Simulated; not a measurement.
## Formation energy and levels of the substitutional impurity Hf_Al in Al2O3 (R-3c)

Aim: at which Fermi levels does Hf_Al in Al2O3 (R-3c) change its charge? The model is a cell of 80 host atoms with 1 Al taken out and 1 Hf put in.

Main program and level: unnamed code; place-levels on PBEsol runs: charge-transition levels and formation energies with image-charge correction and potential alignment at the atomic sites; PAW set soft_1.

**Measured values to reproduce.**

“Multi-petahertz electron interference in Cr:Al2O3 solid-state material” (2018, pmc:5906618) quotes from earlier work for Al2O3, alpha (corundum) (high-purity reference sample): band gap (optical band gap of host from absorption) 8.7 eV [literature value quoted for a high-purity sample; optical absorption edge, temperature …].

## Step 1: The structure

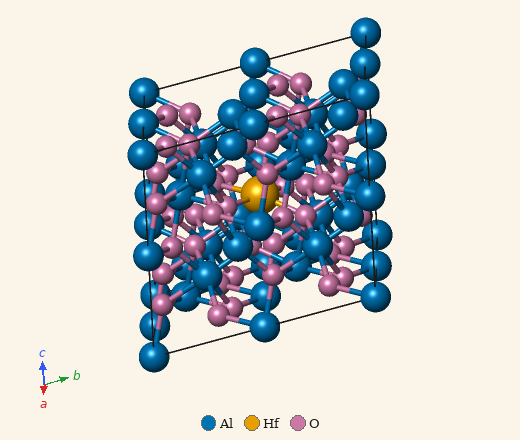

The cell as given, slightly off an axis (aluminium blue, hafnium orange, oxygen pink). Bonds to atoms that aren't drawn are left out. Some periodic images of atoms are drawn too.

The cell holds 80 atoms: 31 Al, 1 Hf and 48 O. Its edges and angles: a = 10.278 Å, b = 10.278 Å, c = 10.278 Å, α = 55.3°, β = 55.3°, γ = 55.3°. It derives from Al2O3 (space group R-3c). Nearest the centre at fractional (0.426, 0.426, 0.426): Hf2 at 0.00 Å, O49 at 1.86 Å, O20 at 1.86 Å, O26 at 1.86 Å, O47 at 1.97 Å, O25 at 1.97 Å, O18 at 1.97 Å, Al1 at 2.66 Å.

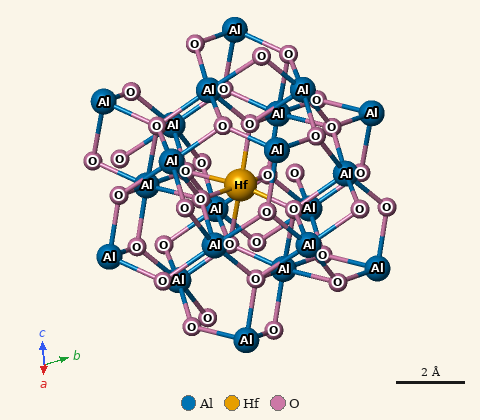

The atoms within 5 Å of the centre.

The host's dielectric constants go in as inputs: (3.29, 3.29, 3.26) for the electrons alone, (9.66, 9.66, 11.75) with the ions, from a response run on this crystal (DFPT, PBEsol) at that run's own cell.

The cell's shortest repeat is 9.5 Å.

## Step 2: The runs of each charge state

Levels follow from differences of total energies between charge states, each relaxed by itself.

Each atom starts 0.05 Å or so off its site in a random direction: a symmetric start keeps its symmetry, and would miss off-centre moves and Jahn–Teller distortions. Forces are taken at one point at (¼, ¼, ¼). The cell holds 1 electron more than the neutral one, with a uniform background that keeps it neutral on the whole.

The sampling was tested on the host first: at the k-points planned (1x1x1 shifted 0.25 0.25 0.25) its energy lies 0.004 eV an atom from the dense-mesh value, under the bound of 0.02 eV set for this test; that bounds the host's error, not the defect's.

One state's input; the others differ in charge, spin, start and seed, and in occupations where the table says so.

File qm1.relax/input.yaml:

```yaml
crystal:
  lattice:
    - [4.77330533, 2.75586912, 8.67524507]
    - [-4.77330533, 2.75586912, 8.67524507]
    - [0.0, -5.51173823, 8.67524507]
  atoms:
    - { symbol: Al, position: [0.3239766, 0.3239766, 0.3239766] }
    - { symbol: Hf, position: [0.4260234, 0.4260234, 0.4260234] }
[... 8 atom lines left out ...]
    - { symbol: Al, position: [0.3239766, 0.3239766, 0.8239766] }
[... 4 atom lines left out ...]
    - { symbol: O, position: [0.47208415, 0.125, 0.77791585] }
[... 1 atom line left out ...]
    - { symbol: O, position: [0.375, 0.22208415, 0.52791585] }
[... 1 atom line left out ...]
    - { symbol: O, position: [0.27791585, 0.47208415, 0.625] }
    - { symbol: Al, position: [0.3239766, 0.8239766, 0.3239766] }
[... 3 atom lines left out ...]
    - { symbol: O, position: [0.22208415, 0.52791585, 0.375] }
    - { symbol: O, position: [0.47208415, 0.625, 0.27791585] }
[... 2 atom lines left out ...]
    - { symbol: O, position: [0.125, 0.77791585, 0.47208415] }
[... 3 atom lines left out ...]
    - { symbol: Al, position: [0.0739766, 0.5739766, 0.5739766] }
[... 4 atom lines left out ...]
    - { symbol: O, position: [0.375, 0.72208415, 0.52791585] }
[... 2 atom lines left out ...]
    - { symbol: Al, position: [0.8239766, 0.3239766, 0.3239766] }
[... 5 atom lines left out ...]
    - { symbol: O, position: [0.52791585, 0.375, 0.22208415] }
[... 1 atom line left out ...]
    - { symbol: O, position: [0.625, 0.27791585, 0.47208415] }
    - { symbol: O, position: [0.77791585, 0.47208415, 0.125] }
[... 2 atom lines left out ...]
    - { symbol: Al, position: [0.5739766, 0.0739766, 0.5739766] }
[... 3 atom lines left out ...]
    - { symbol: O, position: [0.52791585, 0.375, 0.72208415] }
[... 5 atom lines left out ...]
    - { symbol: Al, position: [0.5739766, 0.5739766, 0.0739766] }
[... 1 atom line left out ...]
    - { symbol: O, position: [0.72208415, 0.52791585, 0.375] }
[... 14 atom lines left out ...]
    - { symbol: O, position: [0.77791585, 0.97208415, 0.625] }
  host:
    repeats: [2, 2, 2]
    atoms:
      - { symbol: Al, position: [0.6479532, 0.6479532, 0.6479532] }
      - { symbol: Al, position: [0.8520468, 0.8520468, 0.8520468] }
      # ... 8 more atoms of the perfect host
total_charge: -1
basis:
  ecutwfc: 420
  xc_grid: 2
hamiltonian:
  xc: pbesol
  pseudopotentials: { kind: paw, paw: { folder: soft_1 }, xc_functional: pbe }
kpoints:
  mp_grid: { grid: [1, 1, 1], shift: [0.25, 0.25, 0.25] }
scf:
  occupations: { method: fixed }
  max_iter: 100
output:
  forces: true
  charged_corrections:
    epsilon: [3.29, 3.29, 3.26]
    static_epsilon: [9.66, 9.66, 11.75]
    defect_position: [0.426023, 0.426023, 0.426023]
relax:
  f_tol: 0.02
  max_steps: 80
  random_displacement: { amplitude: 0.05, seed: 2021 }
checkpoint:
  write: "../qm1.relax.run"
  compress: false
  write_wavefunctions: true
  write_every: 100000
```

Launch:

```
$ dft run input.yaml --threads 4 --pin off --max-ram 7536MiB --backend cpu --events-out ev --progress --plain --runs-dir out
```

The relaxed structure is kept and the sampling changed to a 2×2×2 shifted mesh.

The run of this state that the levels use, under PBEsol:

File qm1.point/input.yaml:

```yaml
crystal:
  checkpoint: "../qm1.relax.run"
  host: checkpoint
total_charge: -1
basis:
  ecutwfc: 420
  xc_grid: 2
hamiltonian:
  xc: pbesol
  pseudopotentials: { kind: paw, paw: { folder: soft_1 }, xc_functional: pbe }
kpoints:
  mp_grid: { grid: [2, 2, 2], shift: [0.5, 0.5, 0.5] }
scf:
  occupations: { method: fermi_dirac, width: 0.01 }
  max_iter: 100
output:
  forces: true
  eigenvalues: true
  charged_corrections:
    epsilon: [3.29, 3.29, 3.26]
    static_epsilon: [9.66, 9.66, 11.75]
    defect_position: [0.426023, 0.426023, 0.426023]
  eigenstates: { localisation: true }
  populations: true
  band_densities: [{ bands: [v1, v1] }, { bands: [c1, c1] }]
  write_density: true
  write_potential: true
  volumetric_format: npy
  elf: true
checkpoint:
  read: "../qm1.relax.run"
  write: "../qm1.point.run"
  compress: false
  write_wavefunctions: false
  write_every: 100000
```

Relaxations under PBEsol at one point at (¼, ¼, ¼); times on 4 threads of Arm Neoverse V2, shared host:

```
charge  moment (μB)  occupations    outcome  steps  largest displacement against the far atoms (Å)     time
    −1            0        fixed  converged     12                                            0.88     93 s
     0            1        fixed  converged      6                                            0.23  1.9 min
    +1            0        fixed  converged      5                                            0.17     42 s
```

Single points under PBEsol at a 2×2×2 shifted mesh; times on 4 threads of Arm Neoverse V2, shared host:

```
charge  moment (μB)  occupations    outcome     time
    −1            0  fermi-dirac  converged     32 s
     0            1  fermi-dirac  converged  2.3 min
    +1            0  fermi-dirac  converged     29 s
```

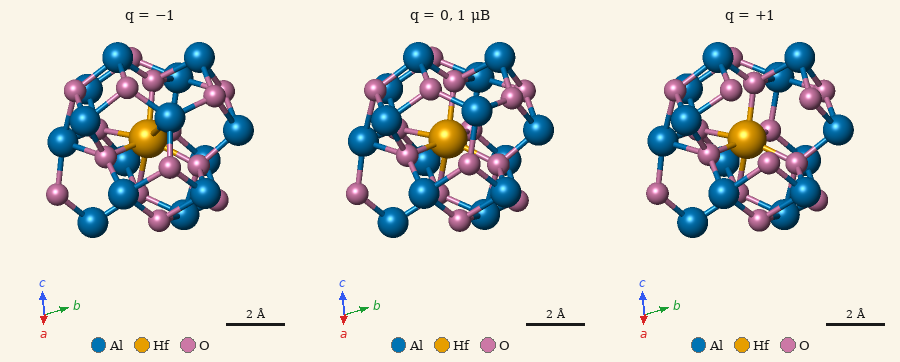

The structures near the centre after relaxation with PBEsol, by charge.

Distances (Å) from Hf2 to the nearest atoms after relaxation with PBEsol:

```
charge  moment (μB)      1.      2.      3.      4.      5.      6.
    −1            0  O 2.01  O 2.01  O 2.01  O 2.22  O 2.22  O 2.22
     0            1  O 2.00  O 2.00  O 2.00  O 2.18  O 2.18  O 2.18
    +1            0  O 1.97  O 1.97  O 1.97  O 2.12  O 2.12  O 2.12
```

## Step 3: place-levels, PBEsol

A charged cell interacts with its images and the background, and its potential has another zero than the host's. place-levels removes the first by a point-charge model, screened by the static dielectric constant since the ions have relaxed around the charge, and the second by comparing potentials at atoms far from the defect.

The host is a run of the defect-free crystal in the same cutoffs, grids and k-points, so that basis and sampling errors cancel in part in the differences. The host is run in a cell of 10 atoms on a matching mesh. Its band edges are searched through the zone by a band path, so the gap is smaller than, or equal to, that on the mesh. Chemical potentials are energies per atom of Al (fcc) and Hf (hcp), run with the same functional and cutoff.

File levels.point.yaml:

```yaml
host:
  run: host.point.run
states: [qm1.point.run, q0_M1.point.run, qp1.point.run]
geometry_from:
  qm1.point.run: qm1.relax.run
  q0_M1.point.run: q0_M1.relax.run
  qp1.point.run: qp1.relax.run
  host.point.run: host.relax.run
chemical_potentials:
  Al:
    energy: -524.554572
    dataset: <sha256 of the dataset>
  Hf:
    energy: -15598.803721
    dataset: "<sha256 of the dataset>"
epsilon: [3.29, 3.29, 3.26]
static_epsilon: [9.66, 9.66, 11.75]
vertical:
  - { from: qm1.point.run, to: qm1.point_neutral.run }
  - { from: qp1.point.run, to: qp1.point_neutral.run }
```

Launch:

```
$ dft place-levels levels.point.yaml -- --threads 4 --pin off --max-ram 7536MiB
```

Numbers of over 12 decimals in the logs are rounded to 6 here.

Log:

```text
[... repeated set-up lines and file paths are left out, and long positions are rounded to six places ...]
(+1/0) 5.605 eV above the valence edge, 0.433 eV under the conduction edge
(0/-1) 5.957 eV above the valence edge, 0.081 eV under the conduction edge
formation energy of charge +1: -2.232 eV with the Fermi level at the valence edge
formation energy of charge 0: +3.373 eV with the Fermi level at the valence edge
formation energy of charge -1: +9.331 eV with the Fermi level at the valence edge
vertical -1 to 0: no energy, since no alignment is typed
  the change from vertical[0].from (qm1.point.run) to vertical[0].to (qm1.point_neutral.run): by its potential at epsilon [3.29, 3.29, 3.26] it stands at 0.480 0.479 0.480, with an rms radius of about 1.5 Å (0.9 0.9 0.9 Å across the planes of the cell's [...]
vertical +1 to 0: no energy, since no alignment is typed
  the change from vertical[1].from (qp1.point.run) to vertical[1].to (qp1.point_neutral.run): by its potential at epsilon [3.29, 3.29, 3.26] it stands at 0.449 0.448 0.449, with an rms radius of about 2.1 Å (1.2 1.2 1.2 Å across the planes of the cell's [...]
  edges by pbesol, gap 6.038 eV; the host is sampled to repeats of 19.09 Å
  the defect's cells are sampled to repeats of 19.09 Å, like sampling
  charge +1: -58915.1494 eV with its correction of +0.662 eV, at epsilon [9.66, 9.66, 11.75], aligned at sites: +0.4335 eV, mean over 29 atomic sites at or beyond 4.77 Å from the defect at [0.4260, 0.4260, 0.4260], with +0.000000 for the charge's moments and [...]
  charge 0: +0.000 eV for its dipole among its images, +0.000 omitted
  charge -1: -58888.5767 eV with its correction of -0.377 eV, at epsilon [9.66, 9.66, 11.75], aligned at sites: +0.6059 eV, mean over 29 atomic sites at or beyond 4.77 Å from the defect at [0.4260, 0.4260, 0.4260], with +0.000000 for the charge's moments and [...]
  of states[1] (q0_M1.point.run): its alignment with the host at atomic sites is doubtful: the mean over the far sites moves by -0.0625 eV from their farther parts to their nearer, more than 0.05 eV. [...]
  of states[0] (qm1.point.run): its alignment with the host at atomic sites is doubtful: the mean over the far sites moves by -0.1820 eV from their farther parts to their nearer, more than 0.05 eV. [...]
  of vertical[0].from (qm1.point.run): its displacements don't fall off away from the defect: farther atoms stand 0.043 Å off the host's places. [...]
  of vertical[0].to (qm1.point_neutral.run): its displacements don't fall off away from the defect: farther atoms stand 0.043 Å off the host's places. [...]
  vertical[1].to (qp1.point_neutral.run): levels filled in part (TS 0.002 eV): its energy is of no whole electron's
  of vertical[1].to (qp1.point_neutral.run): its moments are held at its close (magnetization.spin_locking), by a field of 0.190 eV a Bohr magneton, and its energy and levels are of the state that this holds: a run that lets them go can end lower
```

Wall time 0.29 s (4 threads of Arm Neoverse V2, shared host).

Levels between the charges placed, in eV above the valence top:

```
        gap (eV)  (+1/0)  (0/−1)
PBEsol      6.04    5.61    5.96
```

Corrections by state:

```
charge  moment (μB)  image terms and alignment (eV)  band filling (eV)                                ε used  over the lowest of its charge, as the program ranks them, band filling apart (eV)
    +1          0.0                           0.662                  -  principal values (9.66, 9.66, 11.75)                                                                              0.000
     0          1.0                           0.000                  -                                     -                                                                              0.000
    −1          0.0                          -0.377                  -  principal values (9.66, 9.66, 11.75)                                                                              0.000
```

The charged structures listed were also run neutral, and place-levels reads from each pair, by the potential or the spins, how wide the charge is by which they differ; that can be the carrier of either run.

```
charge  rms radius (Å)  spread where it is widest against the cell (Å)  wide from (Å)  reading
    +1             2.1                                            1.20           1.36   narrow
    −1             1.5                                            0.85           1.36   narrow
```

The neutral runs of these pairs need not share the spin of the lowest neutral state, and very wide values only mean spread over the cell.

From the program's caveats on the states, each cut to its opening words:

- charge 0 (1 μB): its alignment with the host at atomic sites is doubtful: the mean over the far sites moves by -0.0625 eV from their farther parts to their nearer, more than [...]
- charge 0 (1 μB): its displacements don't fall off away from the defect: farther atoms stand 0.015 Å off the host's places
- charge −1: its alignment with the host at atomic sites is doubtful: the mean over the far sites moves by -0.1820 eV from their farther parts to their nearer, more than [...]
- charge −1: its displacements don't fall off away from the defect: farther atoms stand 0.043 Å off the host's places

The host's formation energy from the elements is -3.093 eV per atom; it sets how far the chemical potentials can move.

Limit set by the element alone; other compounds of these elements are not counted. Chemical potentials from the elements' reference states: Al 0.00 eV, O -5.15 eV, Hf 0.00 eV. Formation energy by charge state (Al-rich; gap 6.04 eV):

```
charge  at valence top (eV)  at conduction bottom (eV)  correction included (eV)
    +1                -2.23                       3.81                      0.66
     0                 3.37                       3.37                      0.00
    −1                 9.33                       3.29                     -0.38
```

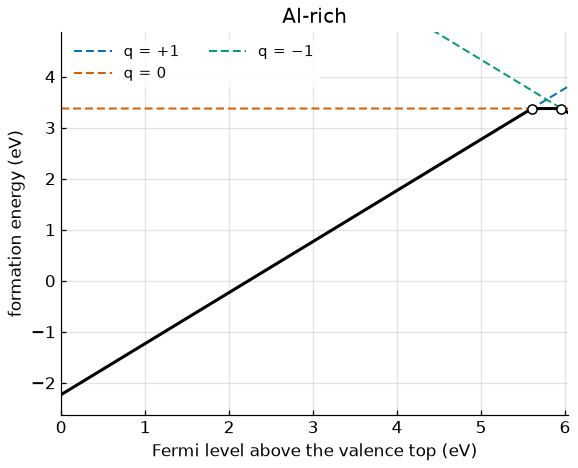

Formation energy against Fermi level; the thick line follows the lowest charge state and circles mark the transition levels.

Limit set by the element alone; other compounds of these elements are not counted. Chemical potentials from the elements' reference states: O 0.00 eV, Al -7.73 eV, Hf 0.00 eV. Formation energies (O-rich), with the Fermi level at the valence top and at the conduction bottom (gap 6.04 eV):

```
charge  at valence top (eV)  at conduction bottom (eV)  correction included (eV)
    +1                -9.96                      -3.93                      0.66
     0                -4.36                      -4.36                      0.00
    −1                 1.60                      -4.44                     -0.38
```

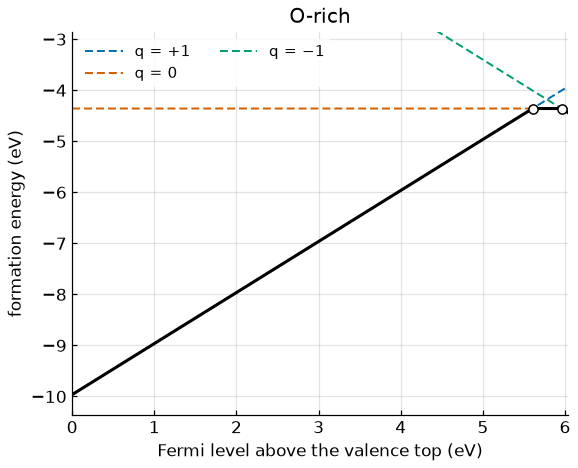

Formation energy against Fermi level; the thick line follows the lowest charge state and circles mark the transition levels.

Charge transition levels, in eV, zero at the valence-band top of the host:

```
       conduction bottom  valence top
Hf_Al               6.04         0.00
```

```
        level  energy (eV)
Hf_Al  (+1/0)         5.61
Hf_Al  (0/−1)         5.96
```

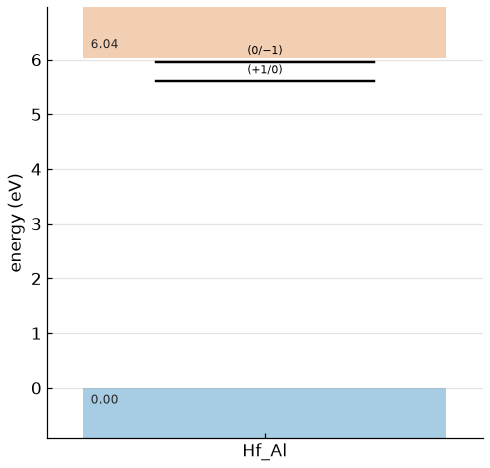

Charge transition levels. Shaded: valence and conduction bands.

## Step 4: The same at the relaxations' own k-points

The relaxations' own energies give the levels at their sampling, for comparison.

File levels.relax_mesh.yaml:

```yaml
host:
  run: host.relax.run
states: [qm1.relax.run, q0_M1.relax.run, qp1.relax.run]
chemical_potentials:
  Al:
    energy: -524.554572
    dataset: <sha256 of the dataset>
  Hf:
    energy: -15598.803721
    dataset: "<sha256 of the dataset>"
```

Launch:

```
$ dft place-levels levels.relax_mesh.yaml -- --threads 4 --pin off --max-ram 7536MiB
```

Log:

```text
(+1/0) 5.539 eV above the valence edge, 0.497 eV under the conduction edge
(0/-1) 5.933 eV above the valence edge, 0.103 eV under the conduction edge
formation energy of charge +1: -2.244 eV with the Fermi level at the valence edge
formation energy of charge 0: +3.295 eV with the Fermi level at the valence edge
formation energy of charge -1: +9.228 eV with the Fermi level at the valence edge
  edges by pbesol, gap 6.036 eV; the host is sampled to repeats of 9.55 Å
[... the lines on each state left out ...]
```

Elapsed: 0.1 s, on 4 threads.

Levels between neighbouring charges, in eV above the valence top:

```
                        gap (eV)  (+1/0)  (0/−1)
one point at (¼, ¼, ¼)      6.04    5.54    5.93
  a 2×2×2 shifted mesh      6.04    5.61    5.96
```

Going from one point at (¼, ¼, ¼) to a 2×2×2 shifted mesh moves the levels that carry no band-filling term by up to 0.07 eV and formation energies against the elements by up to 0.10 eV.

## Step 5: Results

```
gap of the host                                                          : 6.04 eV (PBEsol)
level (plus 1/0)                                                         : 5.61 eV above the valence top
level (0/minus 1)                                                        : 5.96 eV above the valence top
lowest of the charges placed, just above the valence top (0.02 eV)       : +1
lowest of the charges placed, just below the conduction bottom (0.02 eV) : −1
lowest formation energy at mid-gap of the charges run, Al-rich           : 0.79 eV
lowest formation energy at mid-gap of the charges run, O-rich            : -6.94 eV
```

In words: Of the charges placed (−1, 0 and +1), the lowest changes at 5.61 eV (+1/0) and 5.96 eV (0/−1) above the valence top, in a gap of 6.04 eV. (+1/0) and (0/−1) lie nearer to a band edge than the share of the finite-size correction in them (0.66 and 0.38 eV), and that correction holds for a localised charge alone. (0/−1) lies 0.08 eV from a band edge, less than the doubt on such levels. Charges above +1 and below −1 were not placed, so these runs say nothing of levels that involve them. States placed: +1 at 0 μB; 0 at 1 μB; −1 at 0 μB. Other spin states or structures, where not listed, weren't placed. Hf is taken at its element; compounds, which aren't counted here, bound the chemical potentials and would shift these formation energies. The lowest formation energy (O-rich) is negative across the gap, so the defect would form by itself: these chemical potentials lie beyond what competing compounds allow, or the host is unstable against it. Going from one point at (¼, ¼, ¼) to a 2×2×2 shifted mesh moves the levels that carry no band-filling term by up to 0.07 eV and formation energies against the elements by up to 0.10 eV. The program doubts the alignment of potentials for at least one state, a sign that the cell is small. Keep in mind: PBEsol makes the gap too small and tends to spread out bound carriers; where a gas molecule sets a chemical potential or the host's formation energy, its binding is uncorrected; spin–orbit coupling, which can matter with heavy atoms, is left out; force components of up to 0.16 eV/Å remain in a run at the final settings.

Comparison with the measured values:

| quantity | measured | PBEsol |
| --- | --- | --- |
| band gap (least gap of the host; the measured gap is an optical one, which needn't be the least gap) (eV) | 8.7 | 6.04 (-2.66 eV) |

Measured values from pmc:5906618 (2018).

**Verdict.** The band gap is off by -2.66 eV: a clear miss. Local and semilocal functionals usually give gaps below the measured ones. An optical gap can lie under the band gap by the exciton's binding. Zero-point and thermal motion shift the measured gap.

[Logs are printed without paths, hosts, clocks, repeated set-up lines and the standing remarks that a program may print on its own settings, such as how far it seeks lower states.]

[Hosts, paths, dates, database ids (printed as entryN), source tags and the programs' standing remarks are cut or masked in the printed files.]

[Where a table of states has a column of steps, it counts the stored structures, which are thinned; the runs took as many ionic steps or more.]

[A defect's name tells the site on which it was built; relaxed atoms can leave that site.]

[For some hosts the program warned that the k-mesh of the response run may be too coarse for force constants and the static dielectric constant; such warnings are not shown here.]
